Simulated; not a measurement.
# TlBr: what the settings do to the optical spectrum

Settings are changed, step by step, from a base run on TlBr.

Calculated with an electronic-structure code; DFT, PBE, plane-wave PAW, default files, scalar-relativistic, independent-particle optical response without local fields.

**1. The starting structure**

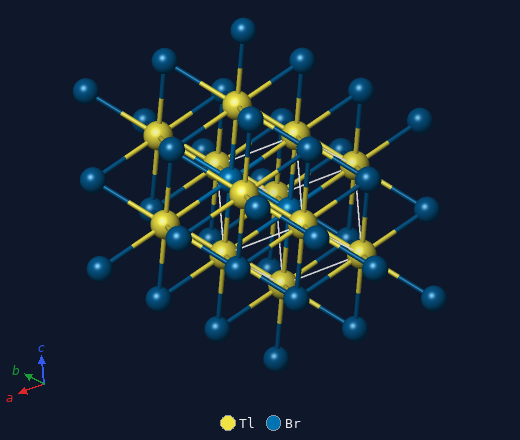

The starting structure, seen from a free direction (thallium yellow, bromine blue). 1×2×1 cells are drawn. Some periodic images of atoms are drawn too.

**2. Spectrum**

The spectrum is a sum over vertical transitions between filled and empty bands at the fixed density, so many empty bands are needed.

input.yaml

```yaml
crystal:
  lattice:
    - [3.98, 0.0, 0.0]
    - [0.0, 3.98, 0.0]
    - [0.0, 0.0, 3.98]
  atoms:
    - { symbol: Tl, position: [0.0, 0.0, 0.0] }
    - { symbol: Br, position: [0.5, 0.5, 0.5] }
kpoints:
  mp_grid: { grid: [6, 6, 6] }
scf:
  occupations: { method: fixed }
hamiltonian:
  xc: pbe
  pseudopotentials: { kind: paw }
output:
  optics:
    e_range: [0, 22]
    de: 0.05
    sigma: 0.1
    nscf_kmesh: { grid: [10, 10, 10] }
    bands: { spectra_wanted_up_to: 22 }
```

Run with:

```bash
dft run input.yaml --threads 4 --pin off --max-ram 8192MiB --backend cpu --events-out ev --progress --plain --runs-dir out
```

Numbers of over 12 decimals in the logs are rounded to 6 here.

What it wrote:

```text
[...]
Crystal: 2 atoms, lattice volume = 63.045 Å³
Basis set: ecut = 420 eV, 1237 PW (Γ)
Bands: 14, of which v1, the nominal top of the filled ones, is band 10 counted from 1 (9 counted from 0)
[...]
Space group: Pm-3m (ITA 221), of the structure as read, at distance tolerance 4.0e-5 Å
k-points: 20 of 216
[...]
preconditioner: auto → Resta (q_TF=auto, 2.253 Å⁻¹)  ε∞=3.6  [insulator: Δε(μ)=1.850 eV  Ē_g=13.033 eV  n_scr=18 (ndim 8)  ℏωp=20.9 eV  f_vac=0.000  ε∞_Penn≈3.6]
[...]
SCF 1 converged in 12 iterations: F = -14228.993431 eV  dr2 = 9.02e-13
[...]
SCF converged after 12 iterations
Free energy (F): -14228.993431 eV
[...]
Fermi energy:    5.156052 eV
[...]
(head of the table of spectra)
# eps_inf(xx yy zz) = 6.592620 6.592620 6.592620
# eps_inf_bands = all
# eps_inf_summed_bands(xx yy zz) = 6.548573 6.548573 6.548573
# eps_inf_completed(xx yy zz) = 6.592620 6.592620 6.592620
# k_sum = mesh_cells
# eps2_relative_error = 0.0004
# eps_inf_relative_error = 0.0038
# f_sum_n_eff(xx yy zz) = 19.508900 19.508900 19.508900 of n_electrons = 20.000000
# f_sum_n_eff_momentum_only(xx yy zz) = 14.059294 14.059294 14.059294
# n_bands = 45
# n_bands_set_by = photon_energy
# valid_up_to_ev = 32.839241
# evaluated_top_ev = 51.900000
# all_electron_strengths = true
# band_completion = completed
# lanczos_steps = 6
# wanted_up_to_ev = 22.000000
# change_inside_cells = 0.0005 (estimated)
```

Run time: 6.7 s. Hardware: 4 threads of Intel Xeon Platinum 8488C (Sapphire Rapids), shared host; peak memory 0.77 GiB.

This step gave:

```
electronic dielectric constant ε∞, mean over x, y and z (by symmetry where fewer were run)                                                          : 6.593
absorption onset, first axis (α over 10⁴ cm⁻¹, or the direct gap if that lies higher)                                                               : 1.905 eV
main peak of Im epsilon, first axis                                                                                                                 : 4.780 eV
centre of weight of the strongest loss peak in the window                                                                                           : 17.86 eV
photocurrent from vertical transitions in a film 500 nm thick on a perfect mirror (two passes), AM1.5G, no front reflection, all carriers collected : 16.45 mA/cm²
least direct gap on the mesh                                                                                                                        : 1.855 eV
bands summed                                                                                                                                        : 45
spectra valid up to                                                                                                                                 : 32.84 eV
program's estimate of the k-sum error in Im epsilon                                                                                                 : 0.04 %
electrons in the f-sum                                                                                                                              : 19.51
```

Im ε, any direction against photon energy; read off at these points:

```
photon energy (eV)  Im ε, any direction
               1.0                    0
               2.0                0.524
               3.0                 2.86
               4.0                 7.49
               4.8                 14.7
               5.0                 13.9
               6.0                 5.25
               7.0                 3.73
               8.0                 1.52
               9.0                 2.83
               9.5                 3.48
              10.0                 2.02
              11.0                 1.19
              12.0                 1.46
              13.0                 1.55
              14.0                 1.33
              15.0                 1.25
              16.0                 1.16
              17.0                0.530
              18.0                0.461
              19.0                0.514
              20.0                0.324
              21.0                0.356
              22.0                0.304
```

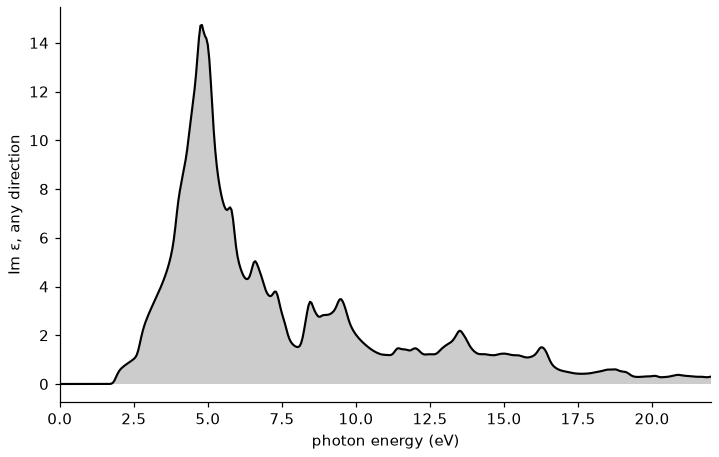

Im ε, any direction, plotted against photon energy.

The most distinct maxima of the Im ε, any direction lie at 4.80 and 9.50 eV, the highest at 4.8 eV. 

**3. Sum at the mesh points, 9×9×9**

How good is the plain sum over mesh points?

input.yaml, as its differences from that of step 2:

```diff
@@ -20,3 +20,4 @@
     sigma: 0.1
-    nscf_kmesh: { grid: [10, 10, 10] }
+    nscf_kmesh: { grid: [9, 9, 9] }
+    kdotp_interpolation: "off"
     bands: { spectra_wanted_up_to: 22 }
```

What it wrote:

```text
[...]
Crystal: 2 atoms, lattice volume = 63.045 Å³
Basis set: ecut = 420 eV, 1237 PW (Γ)
Bands: 14, of which v1, the nominal top of the filled ones, is band 10 counted from 1 (9 counted from 0)
[...]
k-points: 20 of 216
[...]
SCF 1 converged in 12 iterations: F = -14228.993431 eV  dr2 = 9.02e-13
[...]
SCF converged after 12 iterations
Free energy (F): -14228.993431 eV
[...]
Fermi energy:    5.156052 eV
[...]
(head of the table of spectra)
# eps_inf(xx yy zz) = 6.587989 6.587989 6.587989
# eps_inf_bands = all
# eps_inf_summed_bands(xx yy zz) = 6.535611 6.535611 6.535611
# eps_inf_completed(xx yy zz) = 6.587989 6.587989 6.587989
# k_sum = mesh_points (output.optics.kdotp_interpolation: off)
# eps_inf_relative_error = 0.0012
# f_sum_n_eff(xx yy zz) = 18.792686 18.792686 18.792686 of n_electrons = 20.000000
# f_sum_n_eff_momentum_only(xx yy zz) = 13.725736 13.725736 13.725736
# n_bands = 42
# n_bands_set_by = photon_energy
# valid_up_to_ev = 32.207732
# evaluated_top_ev = 48.600000
# all_electron_strengths = true
# band_completion = completed
# lanczos_steps = 7
# wanted_up_to_ev = 22.000000
```

Run time: 2.3 s. Hardware: 4 threads; peak memory 0.43 GiB; 7.2 s of CPU time.

This step gave:

* electronic dielectric constant ε∞, mean over x, y and z (by symmetry where fewer were run): 6.588
* centre of weight of the strongest loss peak in the window: 17.52 eV
* least direct gap on the mesh: 2.131 eV
* bands summed: 42
* spectra valid up to: 32.21 eV
* electrons in the f-sum: 18.79

The sum runs over mesh points 0.18 Å⁻¹ apart with no interpolation, so peaks are partly noise of the mesh and static values carry its error.

The Im ε has structure finer than the step of the table below, so its rows give means over 2 eV, whole bins alone (the curve runs from 0 to 22 eV). Peaks (eV: height): base run 4.8: 14.7, 9.5: 3.48; sum at the mesh points, 9×9×9 4.2: 11.1, 4.8: 19.7, 5.5: 11.8, 6.2: 8.19, 6.6: 6.60, 8.4: 4.97, 9.4: 4.95.

The runs together. Im ε against photon energy; means over each step:

```
photon energy (eV)  base run  sum at the mesh points, 9×9×9
                 2     0.705                          0.720
                 4      8.04                           8.16
                 6      6.50                           6.30
                 8      2.70                           2.76
                10      2.19                           2.18
                12      1.33                           1.36
                14      1.51                           1.50
                16      1.10                           1.08
                18     0.498                          0.512
                20     0.336                          0.333
```

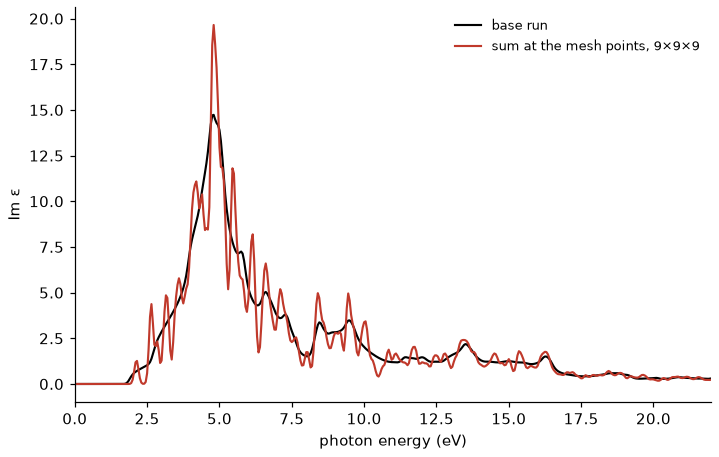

Im ε, plotted against photon energy.

ε∞ stays at 6.59, the least direct gap goes from 1.86 to 2.13 eV and the centre of weight of the strongest loss peak goes from 17.9 to 17.5 eV, in 34 % of the base run's time.

**4. Norm-conserving files**

Against step 2, at the same geometry, the potentials and the cutoff change.

Another family of potentials for the same physics.

This step: DFT, PBE, plane waves, norm-conserving files, scalar-relativistic, independent-particle optical response without local fields.

input.yaml, the sections that differ from step 3:

```yaml
hamiltonian:
  xc: pbe
  pseudopotentials: { kind: nc }
output:
  optics:
    e_range: [0, 22]
    de: 0.05
    sigma: 0.1
    nscf_kmesh: { grid: [10, 10, 10] }
    bands: { spectra_wanted_up_to: 22 }
# crystal, kpoints, scf: as in step 3
```

The cutoff isn't typed and follows the default for these files.

What it wrote:

```text
[...]
Crystal: 2 atoms, lattice volume = 63.045 Å³
Basis set: ecut = 820 eV, 3407 PW (Γ)
Bands: 14, of which v1, the nominal top of the filled ones, is band 10 counted from 1 (9 counted from 0)
[...]
k-points: 20 of 216
[...]
SCF 1 converged in 7 iterations: F = -2529.869040 eV  dr2 = 1.11e-8
[...]
SCF converged after 7 iterations
Free energy (F): -2529.869040 eV
[...]
Fermi energy:    5.326146 eV
[...]
(head of the table of spectra)
# eps_inf(xx yy zz) = 6.602090 6.602090 6.602090
# eps_inf_bands = all
# eps_inf_summed_bands(xx yy zz) = 6.551497 6.551497 6.551497
# eps_inf_completed(xx yy zz) = 6.602090 6.602090 6.602090
# k_sum = mesh_cells
# eps2_relative_error = 0.0006
# eps_inf_relative_error = 0.0038
# f_sum_n_eff(xx yy zz) = 19.775000 19.775000 19.775000 of n_electrons = 20.000000
# f_sum_n_eff_momentum_only(xx yy zz) = 18.632332 18.632332 18.632332
# n_bands = 45
# n_bands_set_by = photon_energy
# valid_up_to_ev = 32.913931
# evaluated_top_ev = 51.900000
# band_completion = completed
# lanczos_steps = 11
# wanted_up_to_ev = 22.000000
# change_inside_cells = 0.0005 (estimated)
```

Wall time 10 s (4 threads); peak memory 0.91 GiB; 39 s of CPU time.

This step gave:

- electronic dielectric constant ε∞, mean over x, y and z (by symmetry where fewer were run): 6.602
- absorption onset, first axis (α over 10⁴ cm⁻¹, or the direct gap if that lies higher): 1.910 eV
- main peak of Im epsilon, first axis: 4.789 eV
- centre of weight of the strongest loss peak in the window: 17.88 eV
- photocurrent from vertical transitions in a film 500 nm thick on a perfect mirror (two passes), AM1.5G, no front reflection, all carriers collected: 16.32 mA/cm²
- least direct gap on the mesh: 1.860 eV
- bands summed: 45
- spectra valid up to: 32.91 eV
- program's estimate of the k-sum error in Im epsilon: 0.06 %
- electrons in the f-sum: 19.77

The Im ε has structure finer than the step of the table below, so its rows give means over 2 eV, whole bins alone (the curve runs from 0 to 22 eV). Peaks (eV: height): base run 4.8: 14.7, 9.5: 3.48; norm-conserving files 4.8: 14.7, 9.5: 3.50.

The runs together. The Im ε by photon energy; means over each step:

```
photon energy (eV)  base run  norm-conserving files
                 2     0.705                  0.698
                 4      8.04                   8.00
                 6      6.50                   6.53
                 8      2.70                   2.72
                10      2.19                   2.20
                12      1.33                   1.35
                14      1.51                   1.53
                16      1.10                   1.12
                18     0.498                  0.511
                20     0.336                  0.343
```

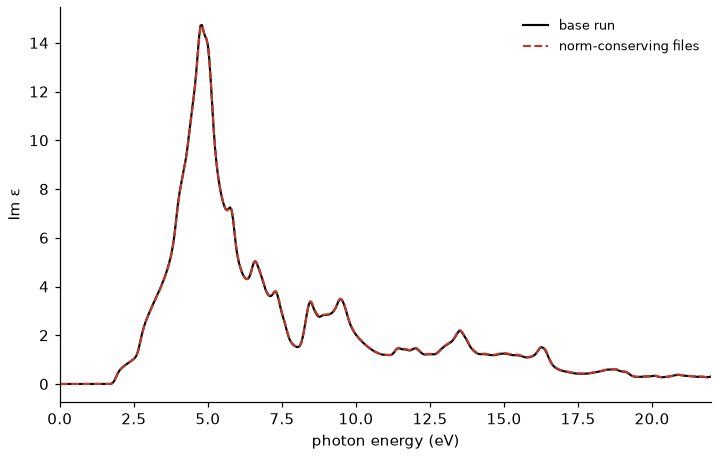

Im ε against photon energy.

ε∞ hardly moves (6.593 to 6.602), the least direct gap stays at 1.86 eV, the onset goes from 1.90 to 1.91 eV and the main peak hardly moves (4.780 to 4.789 eV), at 1.5 times the base run's time.

**5. All-electron LAPW**

The same functional with all electrons and no frozen core.

This step: DFT, PBE, all-electron LAPW, scalar-relativistic, independent-particle optical response without local fields.

input.yaml, as its differences from that of step 4:

```diff
@@ -14,3 +14,3 @@
   xc: pbe
-  pseudopotentials: { kind: nc }
+  pseudopotentials: { kind: all_electron, lapw: {} }
 output:
```

What it wrote:

```text
[...]
Crystal: 2 atoms, lattice volume = 63.045 Å³
Basis set: ecut = 160.040292 eV, 257 PW (Γ), exchange–correlation at level 2
Bands: 36, of which v1, the nominal top of the filled ones, is band 30 counted from 1 (29 counted from 0)
[...]
k-points: 20 of 216
[...]
SCF 1 converged in 13 iterations: F = -621703.037683 eV  dr2 = 2.70e-13
[...]
SCF converged after 13 iterations
Free energy (F): -621703.037683 eV
[...]
Fermi energy:    8.527199 eV
[...]
(head of the table of spectra)
# eps_inf(xx yy zz) = 6.583828 6.583828 6.583828
# eps_inf_bands = summed_not_served
# eps_inf_summed_bands(xx yy zz) = 6.583828 6.583828 6.583828
# eps_inf_relative_error = 0.0029
# f_sum_n_eff(xx yy zz) = 24.490065 24.490065 24.490065 of n_electrons = 60.000000
# n_bands = 82
# n_bands_set_by = photon_energy
# valid_up_to_ev = 45.089316
# evaluated_top_ev = 279.650000
```

Elapsed: 13 s, on 4 threads; peak memory 0.54 GiB.

Read-outs, printed or worked out from the files:

```
electronic dielectric constant ε∞, mean over x, y and z (by symmetry where fewer were run) : 6.584
centre of weight of the strongest loss peak in the window                                  : 17.46 eV
least direct gap on the mesh                                                               : 1.856 eV
bands summed                                                                               : 82
spectra valid up to                                                                        : 45.09 eV
electrons in the f-sum                                                                     : 24.49
```

The sum runs over mesh points 0.16 Å⁻¹ apart with no interpolation, so peaks are partly noise of the mesh and static values carry its error.

The Im ε has structure finer than the step of the table below, so its rows give means over 1 eV, whole bins alone (the curve runs from 0 to 22 eV). Peaks (eV: height): base run 4.8: 14.7, 9.5: 3.48; all-electron LAPW 3.0: 4.07, 3.9: 13.5, 5.0: 18.4, 6.0: 7.66, 7.3: 4.44, 9.4: 4.91, 9.8: 4.19.

The runs together. Table of Im ε by photon energy; means over each step:

```
photon energy (eV)  base run  all-electron LAPW
                 1         0                  0
                 2     0.460              0.413
                 3      2.72               2.58
                 4      7.42               7.47
                 5      11.9               12.2
                 6      5.69               5.55
                 7      4.05               4.01
                 8      2.17               2.25
                 9      2.99               3.04
                10      2.20               2.02
                11      1.29               1.34
                12      1.35               1.35
                13      1.57               1.57
                14      1.50               1.53
                15      1.21               1.19
                16      1.24               1.27
                17     0.588              0.603
                18     0.476              0.465
                19     0.484              0.477
                20     0.302              0.291
                21     0.333              0.325
```

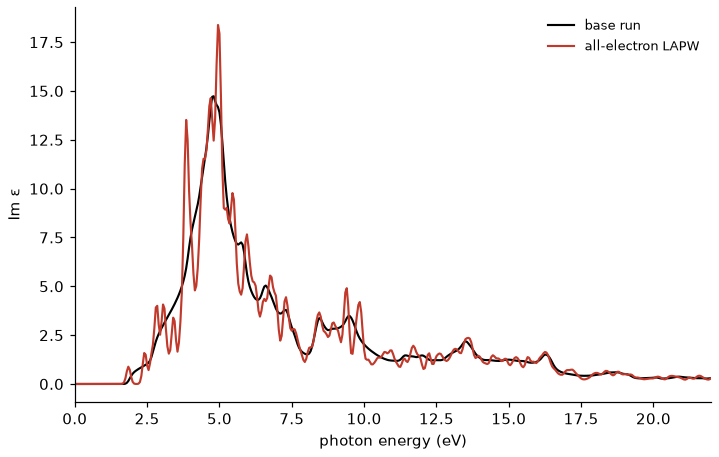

Im ε, plotted against photon energy.

ε∞ hardly moves (6.593 to 6.584), the least direct gap stays at 1.86 eV and the centre of weight of the strongest loss peak goes from 17.9 to 17.5 eV, at 1.9 times the base run's time. This run lacks the estimate for the higher bands; the summed bands alone gave 6.55 in the other. Part of this change is the error of a sum at mesh points without interpolation, not the method.

**6. The ladder**

Times are for 4 threads of Intel Xeon Platinum 8488C (Sapphire Rapids), shared host. The series side by side:

```
no.                                              run  least direct gap on the mesh (eV)  centre of weight of the strongest loss peak in the window (eV)  electronic dielectric constant ε∞, mean over x, y and z (by symmetry where fewer were run)   time  memory (GiB)
  1                                         spectrum                              1.855                                                           17.86                                                                                       6.593  6.7 s          0.77
  2  sum at the mesh points, 9×9×9 (k not converged)                              2.131                                                           17.52                                                                                       6.588  2.3 s          0.43
  3                            norm-conserving files                              1.860                                                           17.88                                                                                       6.602   10 s          0.91
  4              all-electron LAPW (k not converged)                              1.856                                                           17.46                                                                                       6.584   13 s          0.54
```

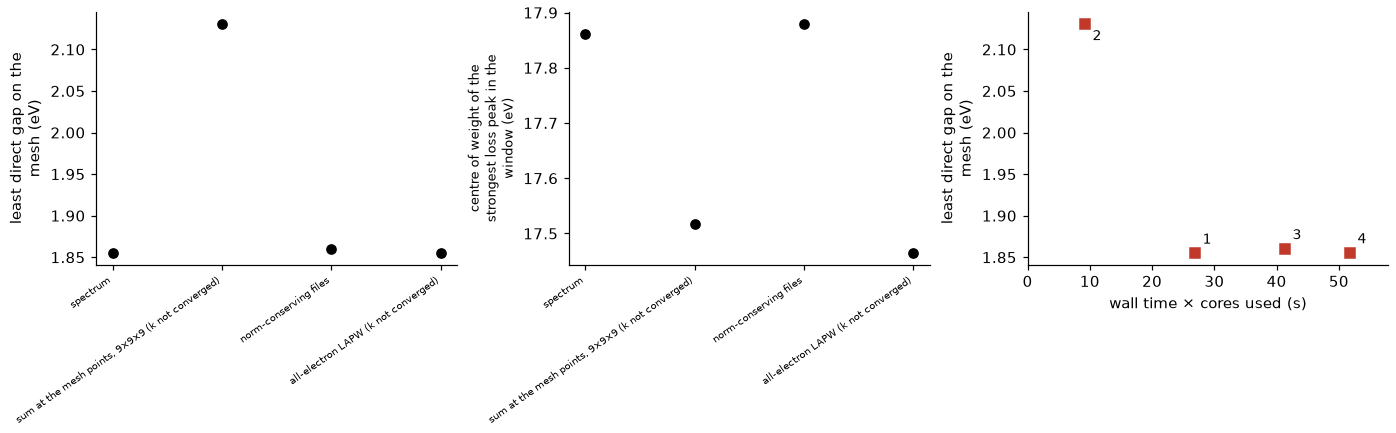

The series as plots; the last panel sets the first result against cost, with the runs numbered as in the table.

**7. Outcome**

```json
{
 "electronic dielectric constant ε∞, mean over x, y and z (by symmetry where fewer were run) (independent particles)": "6.59",
 "absorption onset, first axis (α over 10⁴ cm⁻¹, or the direct gap if that lies higher)": "1.90 eV",
 "main peak of Im epsilon, first axis": "4.78 eV",
 "centre of weight of the strongest loss peak in the window, first axis": "17.9 eV",
 "photocurrent from vertical transitions in a film 500 nm thick on a perfect mirror (two passes), AM1.5G, no front reflection, all carriers collected": "16.4 mA/cm²"
}
```

In words: ε∞ changes by under 1 % in “all-electron LAPW, against the summed bands alone”, “norm-conserving files” and “sum at the mesh points, 9×9×9”. The absorption coefficient passes 10⁴ cm⁻¹ at 1.90 eV, inside the visible range. Across the runs of step 6 the least direct gap on the mesh runs from 1.86 eV (spectrum) to 2.13 eV (sum at the mesh points, 9×9×9 (k not converged)), while the wall time spans a factor of 5.6. Excitons and phonon-assisted transitions are missing, and so are local fields; PBE gaps are as a rule too small, which pulls the onset down and ε∞ up, while the missing spin-orbit coupling works the other way with such heavy atoms. In the base run ε includes the program's bounded estimate of what the bands above those summed add. Spin-orbit coupling is left out although heavy atoms are present.

[Logs are printed without paths, hosts, clocks, repeated set-up lines and the standing remarks that a program may print on its own settings, such as how far it seeks lower states.]

[Hosts, paths, dates, database ids (printed as entryN), source tags and the programs' standing remarks are cut or masked in the printed files.]
